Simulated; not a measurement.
**Geometry relaxation of CH6ClNOSi (part 1 of 2)**

- system: CH6ClNOSi
- method: RKS PBE0-D4/def2-TZVP

The geometry is a transition state displaced along its imaginary mode. The reaction was set up to form N2–H5 and to break Si1–N2 and O4–H5 (atoms counted from 1 in the order of the input); sticks are drawn by distance alone. Figures and captions count atoms from 1; the log counts them from 0 in places.

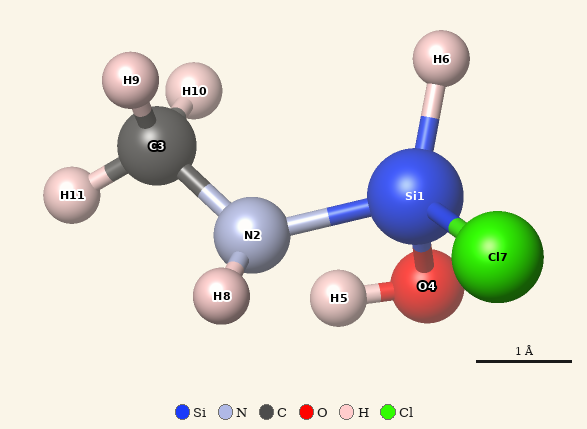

*The starting structure (ball-and-stick view, seen at a tilt; atoms are numbered from 1 in the order of the input).*

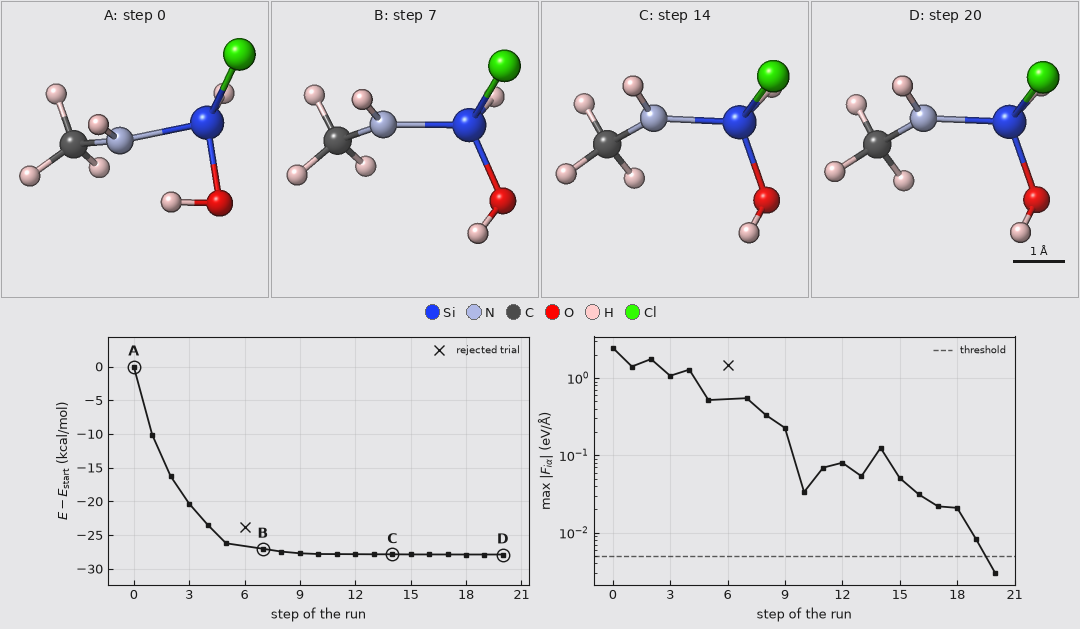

*Frames of the relaxation (ball-and-stick view, seen at a tilt) above the curves, on which the letters mark them (the first geometry is step 0 here and step 1 in the log).*

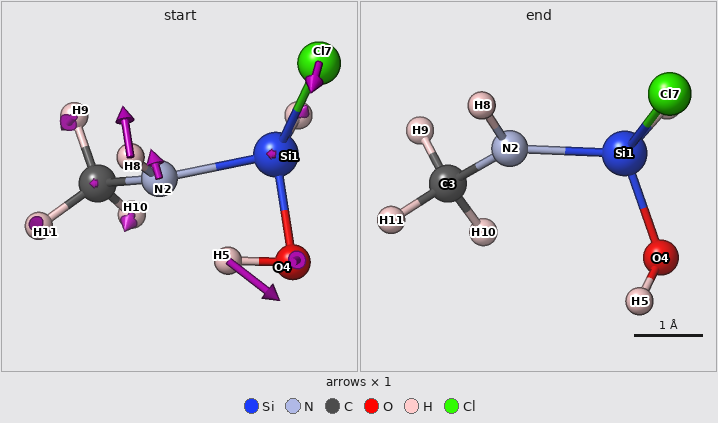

*Before (left) and after (right) the relaxation, at one scale (ball-and-stick view, seen at a tilt). The pink arrows give the displacements, at true length.*

H5 moves most after the best rigid fit: 0.98 Å. Largest moves by element: H 0.98 Å, Cl 0.58 Å, N 0.47 Å, O 0.46 Å, Si 0.15 Å, C 0.13 Å. Among the contacts that change: Si1–N2 1.766 → 1.696 Å, Si1–Cl7 2.047 → 2.058 Å, C3–H9 1.090 → 1.096 Å, Si1–O4 1.629 → 1.634 Å. Among the angles that change: Si1–O4–H5 81.2° → 116.8°, N2–Si1–O4 86.1° → 112.0°, O4–Si1–H6 120.0° → 103.2°. The energy falls by 27.9 kcal/mol in 20 geometry steps. Largest force component: 2.5 eV/Å at the start, 0.003 eV/Å at the end. The line search rejected the trial step at point 6 (counted from 0) and went back. (Atoms are counted from 1 in the order of the input.)

The input that produced these results follows, with the program's output.

The input:
```yaml
crystal:
  periodic: [false, false, false]
  atoms:
    - {symbol: Si, position_ang: [-0.740827, 0.525070, 1.037055]}
    - {symbol: N, position_ang: [0.380445, 0.329049, -0.313652]}
    - {symbol: C, position_ang: [0.728121, -0.974163, -0.832795]}
    - {symbol: O, position_ang: [-1.827934, 1.003075, -0.077800]}
    - {symbol: H, position_ang: [-1.071360, 0.871242, -0.656462]}
    - {symbol: H, position_ang: [-0.970934, -0.714493, 1.810123]}
    - {symbol: Cl, position_ang: [-0.029259, 1.913866, 2.362422]}
    - {symbol: H, position_ang: [1.110099, 1.017076, -0.401203]}
    - {symbol: H, position_ang: [1.519371, -1.435561, -0.242280]}
    - {symbol: H, position_ang: [-0.149691, -1.628073, -0.809400]}
    - {symbol: H, position_ang: [1.051769, -0.907089, -1.876008]}
basis:
  gaussian: {orbitals: def2-TZVP}
hamiltonian: {xc: pbe0, dispersion: d4}
relax: {f_tol: 0.005, max_steps: 200}
```

Launched with:
```bash
dft run in.yaml --threads 8 --pin off --events-out ev --progress --plain --max-ram 19148MiB
```

Output:
```
Functional definition: PBE0
  name "PBE0"
  cite "Adamo & Barone, J. Chem. Phys. 110, 6158 (1999) doi:10.1063/1.478522"
  cite "Perdew, Burke & Ernzerhof, Phys. Rev. Lett. 77, 3865 (1996) doi:10.1103/PhysRevLett.77.3865"
  parent pbe
  parameter a = 0.25
  parameter kappa = 0.804
  parameter beta = 0.06672455060314922
  exchange = (1 - a)*pbe_x(kappa = kappa, mu = beta*pi^2/3) + a*exact_x
  correlation = pbe_c(beta = beta)
1286 factors; their error is unknown
mean field evaluation 1: about -25054.3091 eV, gradient 7.4e1 eV
mean field evaluation 2: about -25038.7308 eV, gradient 1.1e2 eV
mean field evaluation 4: about -25064.2940 eV, gradient 5.8e0 eV
mean field evaluation 8: about -25064.3571 eV, gradient 1.3e-1 eV
mean field evaluation 16: about -25064.4273 eV, gradient 2.7e-4 eV
mean field -25064.42727629 eV, -921.1007131246 hartree, gradient 2.0e-5 eV, S^2 0.000000; 0 other end points of the search recorded, 0 dependent functions left out
the calculation of the forces begins
reference -25064.42730786 eV, -921.1007142849 hartree; 29, 29 occupied and 174, 174 virtual orbitals, 1286 factors
relax step   1: F+E_penalty+E_count = -25064.63859332 eV  Δ(F+E_penalty+E_count) = +0.000e0 eV  max|allowed force component| = 2.458e0 eV/Å  Δτ_max = 0.0000 Å  (29 SCF iters, accepted)
these checks for a lower state are left out or cut short: starts, cluster_reference, orbital_swaps, neighbouring_geometries, increment
1286 factors; their error is unknown
mean field -25064.86809114 eV, -921.1169127714 hartree, gradient 1.1e-5 eV, S^2 0.000000; 0 other end points of the search recorded, 0 dependent functions left out
[... from here on the field's lines of each further geometry are left out, up to the last ...]
relax step   2: F+E_penalty+E_count = -25065.07747274 eV  Δ(F+E_penalty+E_count) = -4.389e-1 eV  max|allowed force component| = 1.407e0 eV/Å  Δτ_max = 0.1594 Å  (31 SCF iters, accepted)
relax step   3: F+E_penalty+E_count = -25065.34430846 eV  Δ(F+E_penalty+E_count) = -2.668e-1 eV  max|allowed force component| = 1.757e0 eV/Å  Δτ_max = 0.1993 Å  (31 SCF iters, accepted)
relax step   4: F+E_penalty+E_count = -25065.52005446 eV  Δ(F+E_penalty+E_count) = -1.757e-1 eV  max|allowed force component| = 1.068e0 eV/Å  Δτ_max = 0.1999 Å  (30 SCF iters, accepted)
relax step   5: F+E_penalty+E_count = -25065.65570040 eV  Δ(F+E_penalty+E_count) = -1.356e-1 eV  max|allowed force component| = 1.282e0 eV/Å  Δτ_max = 0.1963 Å  (31 SCF iters, accepted)
relax step   6: F+E_penalty+E_count = -25065.77522310 eV  Δ(F+E_penalty+E_count) = -1.195e-1 eV  max|allowed force component| = 5.188e-1 eV/Å  Δτ_max = 0.1999 Å  (29 SCF iters, accepted)
relax step   7: F+E_penalty+E_count = -25065.66952796 eV  Δ(F+E_penalty+E_count) = +1.057e-1 eV  max|allowed force component| = 1.466e0 eV/Å  Δτ_max = 0.2000 Å  (36 SCF iters, rejected (line search))
relax step   8: F+E_penalty+E_count = -25065.81051021 eV  Δ(F+E_penalty+E_count) = -3.529e-2 eV  max|allowed force component| = 5.482e-1 eV/Å  Δτ_max = 0.0987 Å  (31 SCF iters, accepted)
relax step   9: F+E_penalty+E_count = -25065.82869596 eV  Δ(F+E_penalty+E_count) = -1.819e-2 eV  max|allowed force component| = 3.324e-1 eV/Å  Δτ_max = 0.0995 Å  (29 SCF iters, accepted)
relax step  10: F+E_penalty+E_count = -25065.83953646 eV  Δ(F+E_penalty+E_count) = -1.084e-2 eV  max|allowed force component| = 2.264e-1 eV/Å  Δτ_max = 0.1255 Å  (29 SCF iters, accepted)
relax step  11: F+E_penalty+E_count = -25065.84426562 eV  Δ(F+E_penalty+E_count) = -4.729e-3 eV  max|allowed force component| = 3.356e-2 eV/Å  Δτ_max = 0.0431 Å  (30 SCF iters, accepted)
relax step  12: F+E_penalty+E_count = -25065.84472139 eV  Δ(F+E_penalty+E_count) = -4.558e-4 eV  max|allowed force component| = 6.940e-2 eV/Å  Δτ_max = 0.0405 Å  (31 SCF iters, accepted)
relax step  13: F+E_penalty+E_count = -25065.84528326 eV  Δ(F+E_penalty+E_count) = -5.619e-4 eV  max|allowed force component| = 8.023e-2 eV/Å  Δτ_max = 0.0239 Å  (31 SCF iters, accepted)
relax step  14: F+E_penalty+E_count = -25065.84593975 eV  Δ(F+E_penalty+E_count) = -6.565e-4 eV  max|allowed force component| = 5.372e-2 eV/Å  Δτ_max = 0.0289 Å  (31 SCF iters, accepted)
relax step  15: F+E_penalty+E_count = -25065.84603673 eV  Δ(F+E_penalty+E_count) = -9.698e-5 eV  max|allowed force component| = 1.248e-1 eV/Å  Δτ_max = 0.0808 Å  (30 SCF iters, accepted)
relax step  16: F+E_penalty+E_count = -25065.84680308 eV  Δ(F+E_penalty+E_count) = -7.663e-4 eV  max|allowed force component| = 5.090e-2 eV/Å  Δτ_max = 0.0165 Å  (31 SCF iters, accepted)
relax step  17: F+E_penalty+E_count = -25065.84702324 eV  Δ(F+E_penalty+E_count) = -2.202e-4 eV  max|allowed force component| = 3.122e-2 eV/Å  Δτ_max = 0.0118 Å  (32 SCF iters, accepted)
relax step  18: F+E_penalty+E_count = -25065.84721279 eV  Δ(F+E_penalty+E_count) = -1.895e-4 eV  max|allowed force component| = 2.190e-2 eV/Å  Δτ_max = 0.0224 Å  (31 SCF iters, accepted)
relax step  19: F+E_penalty+E_count = -25065.84734108 eV  Δ(F+E_penalty+E_count) = -1.283e-4 eV  max|allowed force component| = 2.096e-2 eV/Å  Δτ_max = 0.0383 Å  (31 SCF iters, accepted)
relax step  20: F+E_penalty+E_count = -25065.84737221 eV  Δ(F+E_penalty+E_count) = -3.113e-5 eV  max|allowed force component| = 8.175e-3 eV/Å  Δτ_max = 0.0048 Å  (32 SCF iters, accepted)
the calculation of the forces begins
reference -25065.63514691 eV, -921.1451015514 hartree; 29, 29 occupied and 174, 174 virtual orbitals, 1286 factors
relax step  21: F+E_penalty+E_count = -25065.84738213 eV  Δ(F+E_penalty+E_count) = -9.922e-6 eV  max|allowed force component| = 2.985e-3 eV/Å  Δτ_max = 0.0046 Å  (32 SCF iters, accepted)
1286 factors; their error is unknown
mean field -25065.63511479 eV, -921.1451003708 hartree, gradient 2.2e-5 eV, S^2 0.000000; 1 other end points of the search recorded, 0 dependent functions left out
the calculation of the forces begins
reference -25065.63514691 eV, -921.1451015514 hartree; 29, 29 occupied and 174, 174 virtual orbitals, 1286 factors
Total energy: -25065.84741425 eV, -921.1529022323 hartree
Atom 0 at    -0.616520     0.504758     0.948914 Å, force    -0.001967     0.002985    -0.001032 eV/Å
Atom 1 at     0.722630     0.160971    -0.034232 Å, force     0.000211    -0.000704    -0.001375 eV/Å
Atom 2 at     0.830507    -0.991024    -0.905599 Å, force     0.000391    -0.000009     0.000826 eV/Å
Atom 3 at    -1.997914     0.614774     0.083836 Å, force     0.001730    -0.000139    -0.000584 eV/Å
Atom 4 at    -1.987705     1.202527    -0.674770 Å, force     0.000067    -0.001335     0.001786 eV/Å
Atom 5 at    -0.948519    -0.485117     1.991488 Å, force     0.000060    -0.000885    -0.000798 eV/Å
Atom 6 at    -0.129336     2.271615     1.885725 Å, force     0.000462     0.001174     0.001419 eV/Å
Atom 7 at     1.591167     0.633809     0.153414 Å, force    -0.000679     0.000293     0.000649 eV/Å
Atom 8 at     1.447671    -1.790076    -0.479727 Å, force     0.001028    -0.001353     0.000771 eV/Å
Atom 9 at    -0.162565    -1.406161    -1.091267 Å, force    -0.001757    -0.000678    -0.000522 eV/Å
Atom 10 at     1.250384    -0.716079    -1.877782 Å, force     0.000455     0.000650    -0.001140 eV/Å
Dipole moment:     0.291005    -0.158093    -0.439560 e Å
```

Trajectory as extended XYZ (Å, eV, eV/Å), 21 frames, from step=1 to step=21:
```
11
Properties=species:S:1:pos:R:3:forces:R:3 step=1 energy=-25064.63859
Si   -0.7408    0.5251    1.0371    0.6879  -0.1347  -0.3333
N     0.3804    0.3290   -0.3137    1.1544  -0.3066   0.6316
C     0.7281   -0.9742   -0.8328    0.1709  -0.0821   0.0225
O    -1.8279    1.0031   -0.0778   -2.4583   0.4399   2.1226
H    -1.0714    0.8712   -0.6565    0.2393   0.3314  -2.3748
H    -0.9709   -0.7145    1.8101   -0.1676   0.0981  -0.0832
Cl   -0.0293    1.9139    2.3624   -0.1767   0.0239  -0.0711
H     1.1101    1.0171   -0.4012    0.3224  -0.0776   0.0761
H     1.5194   -1.4356   -0.2423    0.1541  -0.3224  -0.0751
H    -0.1497   -1.6281   -0.8094    0.0655   0.0269   0.0190
H     1.0518   -0.9071   -1.8760    0.0081   0.0031   0.0658
11
Properties=species:S:1:pos:R:3:forces:R:3 step=2 energy=-25065.07747
Si   -0.7160    0.5301    1.0104    0.2318  -0.0066  -0.3260
N     0.4115    0.3212   -0.3307    0.5179  -0.0906   0.7627
C     0.7657   -0.9937   -0.8361   -0.0319  -0.0920  -0.0610
O    -1.9238    1.0507    0.0272    0.6401  -0.3133   0.2408
H    -1.2164    0.9336   -0.6783   -1.4073   0.5953  -0.5912
H    -0.9745   -0.6934    1.7937   -0.0565  -0.0257  -0.0935
Cl   -0.0571    1.9309    2.3440    0.0253   0.0626  -0.0318
H     1.1835    0.9747   -0.3696   -0.0013  -0.0973   0.0547
H     1.5500   -1.4922   -0.2580    0.0278  -0.0287   0.0176
H    -0.1189   -1.6366   -0.8267    0.0415  -0.0099   0.0141
H     1.0958   -0.9255   -1.8759    0.0127   0.0062   0.0137
11
Properties=species:S:1:pos:R:3:forces:R:3 step=3 energy=-25065.34431
Si   -0.6964    0.5314    0.9843    0.0577  -0.0039  -0.4702
N     0.4559    0.3111   -0.3132   -0.0580  -0.2070   0.6754
C     0.7902   -1.0080   -0.8302   -0.0533   0.0060  -0.0314
O    -1.9876    1.0557    0.0957    1.6125  -0.3582  -0.9452
H    -1.3873    1.0230   -0.7288   -1.7568   0.4255   0.8156
H    -0.9636   -0.6988    1.7545   -0.0422  -0.0047  -0.0429
Cl   -0.0410    1.9433    2.3126    0.0285   0.0324  -0.0444
H     1.2400    0.9402   -0.3234    0.1806   0.1093   0.0273
H     1.5678   -1.5245   -0.2561   -0.0056   0.0188   0.0088
H    -0.1011   -1.6406   -0.8269    0.0226  -0.0013   0.0104
H     1.1228   -0.9327   -1.8685    0.0141  -0.0168  -0.0035
11
Properties=species:S:1:pos:R:3:forces:R:3 step=4 energy=-25065.52005
Si   -0.6841    0.4910    0.9177   -0.1625   1.0675   0.0237
N     0.4978    0.3138   -0.2762    0.8224   0.3753   0.0490
C     0.7926   -0.9941   -0.7853    0.2507  -0.3537  -0.5697
O    -2.0091    1.0356    0.1084    0.7366  -0.1888  -0.6835
H    -1.5676    1.0964   -0.7745   -0.9886   0.2641   0.5619
H    -0.9605   -0.7111    1.6460   -0.2467  -0.7311   0.4333
Cl    0.0494    1.8803    2.2293   -0.1092   0.1801   0.2039
H     1.3028    0.9386   -0.2472   -0.3897  -0.3252   0.0015
H     1.5944   -1.5022   -0.2406    0.0167  -0.0841   0.0198
H    -0.0990   -1.6258   -0.7401    0.0443  -0.0147  -0.0013
H     1.0830   -0.9226   -1.8374    0.0261  -0.1894  -0.0387
11
Properties=species:S:1:pos:R:3:forces:R:3 step=5 energy=-25065.65570
Si   -0.6647    0.5154    0.8939   -0.3144   0.1771   0.2874
N     0.5601    0.3016   -0.2591   -1.1252  -0.8827   0.0292
C     0.8276   -1.0084   -0.7965    0.1062  -0.3058  -0.3039
O    -2.0377    1.0326    0.1405    0.8271   0.0094  -1.0121
H    -1.7352    1.1978   -0.7868   -0.6984   0.0004   1.0076
H    -0.9722   -0.7219    1.6429   -0.0283   0.0462  -0.0232
Cl    0.0293    1.9119    2.2347   -0.1138   0.0545  -0.0189
H     1.3364    0.8917   -0.2220    1.2823   0.9476   0.0432
H     1.6226   -1.5357   -0.2583    0.0200  -0.0348  -0.0073
H    -0.0720   -1.6280   -0.7354    0.0405   0.0118  -0.0084
H     1.1055   -0.9569   -1.8539    0.0041  -0.0237   0.0064
```

Time and hardware: the PBE0-D4/def2-TZVP run behind this (11 atoms in its input) took 38 s (wall time) on 8 threads of Arm Neoverse V2. The host was shared, and the program was a development build.
